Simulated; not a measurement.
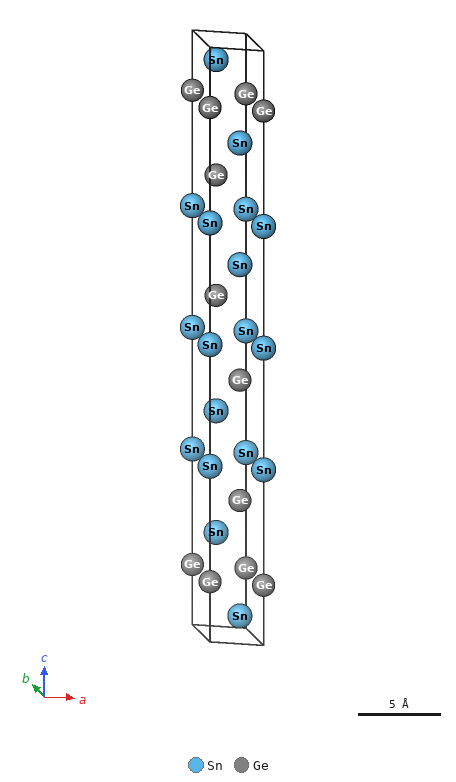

Fig. 1: The input geometry (spheres-only view of the cell 3 times as large as that of the calculation, set on its symmetry axes, seen slightly off an axis).

## Run report: Sn₃Ge₂, single-point calculation

- system: Sn₃Ge₂ (R-3m, 5 atoms in the cell)
- method: DFT, PBE, plane waves, PAW, no spin polarisation

The structure was made by a generator, so it may or may not be a known phase.

**Input file**
```yaml
crystal:
  lattice:
    - [1.6692471809, 0.9637403092, 12.8531549302]
    - [-1.6692471809, 0.9637403092, 12.8531549302]
    - [0.0, -1.9274806185, 12.8531549302]
  atoms:
    - { symbol: Sn, position: [0.7046425676, 0.7046425676, 0.7046425676] }
    - { symbol: Sn, position: [0.2953574324, 0.2953574324, 0.2953574324] }
    - { symbol: Sn, position: [0.5, 0.5, 0.5] }
    - { symbol: Ge, position: [0.1012177129, 0.1012177129, 0.1012177129] }
    - { symbol: Ge, position: [0.8987822871, 0.8987822871, 0.8987822871] }
basis:
  ecutwfc: 420
kpoints:
  mp_grid: { grid: [12, 12, 12] }
hamiltonian:
  xc: pbe
scf:
  occupations: { method: tetrahedron_uncorrected }
output:
  forces: true
  eigenvalues: true
  stress: true
```

Launch command:
```bash
dft run input.yaml --threads 1 --pin off --max-ram 2560MiB --backend cpu --events-out ev --progress --plain --runs-dir out
```

**Output**
```
basis.fft_grid_basis auto: the FFT boxes are laid along the combinations [[1, 0, -1], [0, 1, -1], [0, 0, 1]] of the cell's own vectors, 3.338, 3.338 and 12.997 Å long. The dense box has 24×24×90 points. Along the cell's own vectors, as sized, it would have 90×90×90, 14.06 times as many. Of the 12 symmetry operations that the crystal satisfies within crystal.symmetry.tolerance (time reversal apart; of a slab, those that keep its plane) the dense box along the cell's own vectors carries 12, and the one as laid loses 8 of those. basis.fft_grid_basis: typed keeps the cell's own vectors: state it where this run's energies or levels are differenced outside the engine with another run's, or held beside a run that keeps those vectors.
Engine: dft, x86_64-unknown-linux-gnu
Pseudopotentials: kind: paw
Pseudopotential: Sn, paw, valence charge 14, recommended cutoff 420 eV (normal), Sn.paw
Pseudopotential: Ge, paw, valence charge 14, recommended cutoff 420 eV (normal), Ge.paw
Functional definition: PBE
  parameter kappa = 0.804
  parameter beta = 0.06672455060314922
  exchange = pbe_x(kappa = kappa, mu = beta*pi^2/3)
  correlation = pbe_c(beta = beta)
Crystal: 5 atoms, lattice volume = 124.063 Å³
Basis set: ecut = 420 eV, 2431 PW (Γ), FFT grids on a1−a3, a2−a3, a3, exchange–correlation on 48×48×180 points (8 copies of the dense FFT grid, shifted against one another)
Bands: 42, of which v1, the nominal top of the filled ones, is band 35 counted from 1 (34 counted from 0)
Symmetry: 12 space group operations
Space group: R-3m (ITA 166), of the structure as read, at distance tolerance 5.0e-5 Å
k-points: 189 of 1728
Non-local potential: Sn, projectors of the file, l = 0: 2, l = 1: 2, l = 2: 2, l = 3: 2
Non-local potential: Ge, projectors of the file, l = 0: 2, l = 1: 2, l = 2: 3, l = 3: 1
PAW form: soft (Blöchl's): semilocal exchange-correlation on the pseudo side does not see the compensation charge
PAW one-centre angular grid: Sn, 590 points (default); XC on 64 Gauss nodes
PAW one-centre angular grid: Ge, 590 points (default); XC on 64 Gauss nodes
Initial density: superposition of atomic densities (neutral atoms: chi_scale 0, normalization atom), corrected by the library's trained network
Initial wavefunctions: pseudopotential atomic-orbital guess
Functional: x = pbe(κ = 0.804, μ = 0.2195149727645171), c = pbe(β = 0.06672455060314922)
SCF iter   1: F=—  HF=-26661.348674 eV  |F-HF|=—  |Δ(HF+E_count)|=         —  Δρ=8.86e-4  dr2=1.50e-3  ethr=1.77e-3  ⟨swp⟩=7.3  Hψ=32211  notcnv=0
preconditioner: auto → Kerker (q_TF=auto, 2.480 Å⁻¹)  [metal: no gap  n_scr=40 (ndim 8)  ℏωp=27.9 eV  f_vac=0.000]
SCF iter   2: F=—  HF=-26661.345892 eV  |F-HF|=—  |Δ(HF+E_count)|=   2.78e-3  Δρ=6.89e-4  dr2=5.40e-4  ethr=2.14e-6  ⟨swp⟩=3.2  Hψ=17992  notcnv=0  defer=298
SCF iter   3: F=—  HF=-26661.345838 eV  |F-HF|=—  |Δ(HF+E_count)|=   5.45e-5  Δρ=4.08e-4  dr2=2.57e-4  ethr=7.71e-7  ⟨swp⟩=3.0  Hψ=14699  notcnv=0  defer=298
SCF iter   4: F=—  HF=-26661.345848 eV  |F-HF|=—  |Δ(HF+E_count)|=   1.03e-5  Δρ=1.66e-4  dr2=3.24e-5  ethr=3.67e-7  ⟨swp⟩=2.1  Hψ=13414  notcnv=0  defer=298
SCF iter   5: F=—  HF=-26661.345824 eV  |F-HF|=—  |Δ(HF+E_count)|=   2.39e-5  Δρ=1.30e-4  dr2=1.26e-5  ethr=4.62e-8  ⟨swp⟩=2.0  Hψ=15288  notcnv=0  defer=298
SCF iter   6: F=—  HF=-26661.345818 eV  |F-HF|=—  |Δ(HF+E_count)|=   5.85e-6  Δρ=2.08e-5  dr2=3.34e-7  ethr=1.80e-8  ⟨swp⟩=3.0  Hψ=16044  notcnv=0  defer=298
SCF iter   7: F=—  HF=-26661.345818 eV  |F-HF|=—  |Δ(HF+E_count)|=   1.96e-7  Δρ=1.25e-5  dr2=1.11e-7  ethr=1.43e-10  ⟨swp⟩=6.2  Hψ=28138  notcnv=0
SCF iter   8: F=-26661.345818 eV  HF=-26661.345818 eV  |F-HF|=1.93e-8  |Δ(HF+E_count)|=   7.04e-8  Δρ=4.14e-6  dr2=1.37e-8  ethr=1.43e-10  ⟨swp⟩=4.0  Hψ=23969  notcnv=0
SCF 1 converged in 8 iterations: F = -26661.345818 eV  dr2 = 1.37e-8
  greatest PAW one-centre occupation: 0.998 electrons in one spin orbital (limit 2), on the Ge atom at site 4 (counted from 0), in its partial waves of l = 2
```

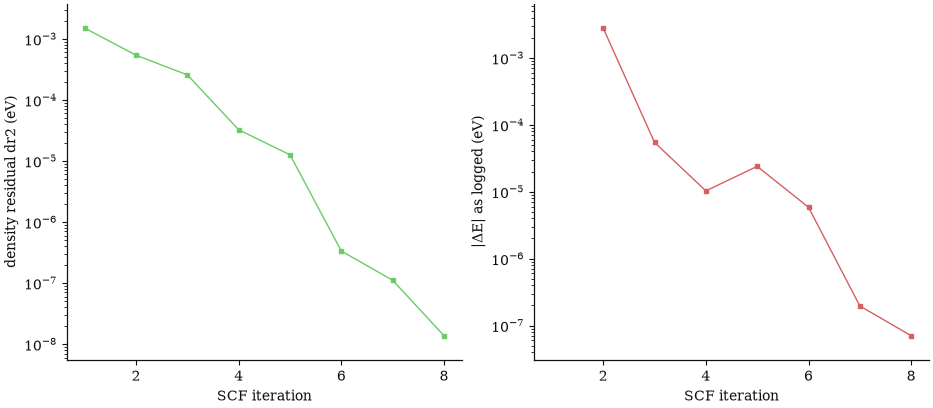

Fig. 2: Convergence of the self-consistent field: density residual dr2 and size of the energy change against the SCF iteration. The residual falls at every step.

```
SCF converged after 8 iterations
Free energy (F): -26661.345818 eV
Harris-Foulkes:  -26661.345818 eV  (|F-HF|=1.93e-8)
Internal energy: -26661.345809 eV  (E = F + TS)
E sigma→0 (E₀):  -26661.345818 eV
Entropy (-TS):   -0.000009 eV (-0.002 meV/atom)
Fermi energy:    10.427944 eV
--- Per-component energies (eV) ---
  E_band       = -507.142447
  E_kinetic    = 776.316407
  E_local      = -7062.127248  (includes V_loc(G=0)·N_el)
  E_nonlocal   = 730.356405
  E_hartree    = 3566.197539
  E_xc         = -1299.021549
  E_vxc        = -416.686673  (∫ρ·V_xc dr)
  E_paw        = -16434.907029  (= ΣΔE_a)
  E_vpaw       = -1667.407775  (= ΣTr[D̂ρ^β])
  E_aug_tail   = 0.000626  (compensation charges beyond the density's cutoff)
  E_ewald      = -6938.160960
  E_smearing   = -0.000009  (= −TS)
  E_closure    = 0.000000  (closes the sum)
  Σ components = -26661.345818   (vs F -26661.345818, Δ=0.00e0)
--- Forces (eV/Å), atoms counted from 1 ---
  atom   1  Sn    -0.00000000    -0.00000000     0.07146448
  atom   2  Sn     0.00000000     0.00000000    -0.07146448
  atom   3  Sn    -0.00000000    -0.00000000     0.00000000
  atom   4  Ge     0.00000000    -0.00000000     0.02403643
  atom   5  Ge    -0.00000000     0.00000000    -0.02403643
  max |Σ_I F_I| component: 3.47e-17 eV/Å
--- Stress (GPa, compression-positive) ---
        0.274412      -0.000000      -0.000000
       -0.000000       0.274412      -0.000000
       -0.000000      -0.000000       0.534416
  P = ⅓ Tr σ = 0.3611 GPa (3.611 kbar)
--- Band table (eV; the first three rows and the last of 189) ---
  k-point 0: bands = ["-14.3264", "-14.3264", "-14.3263", "-14.3263", "-14.3196", "-14.3193", "-14.3044", "-14.3044", "-14.3040", "-14.3040", "-11.1636", "-11.1598", "-11.1576", "-11.1576", "-11.1545", "-11.1539", "-11.1539", "-11.1516", "-11.1516", "-11.0663", "-11.0663", "-11.0556", "-11.0556", "-11.0382", "-11.0382", "-1.2370", "-0.5501", "0.0613", "2.4182", "2.6376", "7.6033", "7.7316", "13.6518", "14.0901", "15.0299", "15.0299", "15.1430", "15.1430", "17.1046", "17.1046", "17.2126", "17.2126"]
  k-point 1: bands = ["-14.3267", "-14.3266", "-14.3243", "-14.3242", "-14.3184", "-14.3181", "-14.3054", "-14.3051", "-14.3046", "-14.3043", "-11.1626", "-11.1616", "-11.1555", "-11.1529", "-11.1512", "-11.1474", "-11.1440", "-11.1438", "-11.1417", "-11.0711", "-11.0682", "-11.0612", "-11.0569", "-11.0436", "-11.0386", "-1.1122", "-0.4314", "0.1951", "2.5033", "2.7908", "7.6251", "7.9425", "13.4639", "13.9118", "14.0258", "14.4751", "14.5951", "14.8757", "15.7111", "16.5306", "16.7182", "16.9364"]
  k-point 2: bands = ["-14.3281", "-14.3280", "-14.3187", "-14.3186", "-14.3145", "-14.3143", "-14.3083", "-14.3081", "-14.3053", "-14.3050", "-11.1741", "-11.1715", "-11.1615", "-11.1364", "-11.1290", "-11.1224", "-11.1197", "-11.1163", "-11.1148", "-11.0826", "-11.0765", "-11.0726", "-11.0603", "-11.0571", "-11.0398", "-0.7385", "-0.0766", "0.5964", "2.7840", "3.2170", "7.8128", "8.4211", "11.7467", "12.0776", "13.3775", "13.6577", "13.8354", "14.1641", "14.7298", "14.8311", "15.4747", "15.8639"]
  k-point 188: bands = ["-14.3264", "-14.3264", "-14.3263", "-14.3263", "-14.3196", "-14.3193", "-14.3044", "-14.3044", "-14.3040", "-14.3040", "-11.1631", "-11.1606", "-11.1576", "-11.1576", "-11.1542", "-11.1539", "-11.1539", "-11.1516", "-11.1516", "-11.0663", "-11.0663", "-11.0556", "-11.0556", "-11.0382", "-11.0382", "-1.1048", "-0.9038", "0.8092", "1.1274", "3.8550", "5.8873", "10.3945", "10.7538", "15.0156", "15.0156", "15.1630", "15.1630", "16.8846", "16.8846", "16.9635", "17.2384", "17.7150"]
```

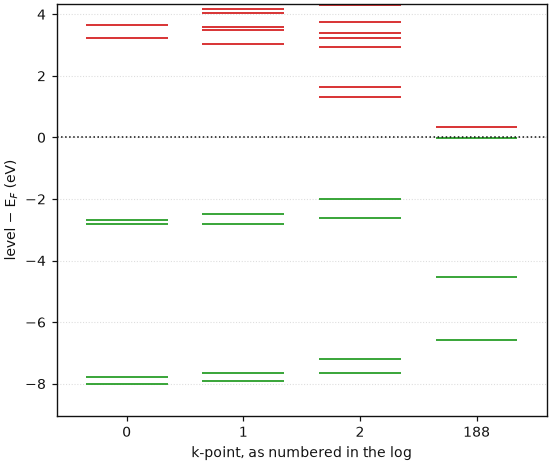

Fig. 3: Kohn–Sham levels near the Fermi level (dotted) at the few k-points that the log prints; levels within 0.02 eV of each other stand side by side. The system is metallic on the full mesh.

**Key numbers**

| quantity | value |
| --- | --- |
| outcome | converged |
| space group (tolerance 0.01 Å) | R-3m (166) |
| electrons treated | 70 |
| free energy | −26661.3458 eV |
| Fermi energy | 10.428 eV |
| gap on the k-point mesh | none (metallic) |
| pressure | 0.36 GPa |
| largest force (length of the vector) | 0.071 eV/Å |
| hardware | 1 thread of Intel Xeon (Sapphire Rapids), 32 GiB of memory available, shared host |
| wall time | 36 s |
| peak memory | 0.92 GiB |

**Remarks**

Settings chosen away from the usual ones: scf.occupations.width removed; scf.occupations.method set to tetrahedron_uncorrected (from gaussian).
